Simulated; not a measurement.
# Band structure of Ni₃Pt by spin

Ni₃Pt in the cubic space group Pm3̄m, with a = 3.625 Å. Computed with LDA (a plane-wave cutoff of 420 eV and 10 × 10 × 10 k-points). The cell of 4 atoms carries a moment of 2.28 μB. Zero is the Fermi level, the same for both spins.

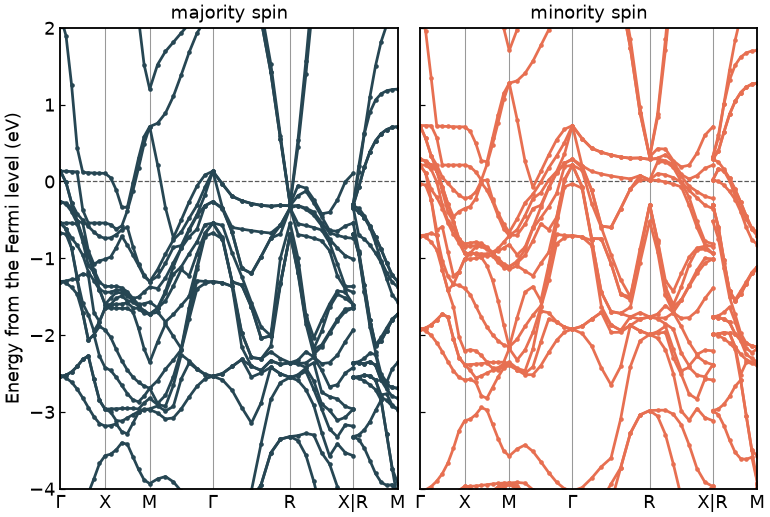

Six majority bands cross the Fermi level. Eight minority bands cross the Fermi level. The bands are those of this one magnetic state; whether another order of the moments lies lower isn't tested here. Spin–orbit coupling is left out; with Pt in the crystal it would split and shift some of these bands, gaps included. The run says nothing on whether this crystal structure is the stable one.

Measured cost: 56 s on 2 threads of Arm Neoverse N1, shared host (SCF, states at listed k-points, bands and DOS, LDA, spin-polarised, Ni3Pt, 4 atoms, k-mesh 10×10×10, cutoff 420 eV, dense mesh 14×14×14).
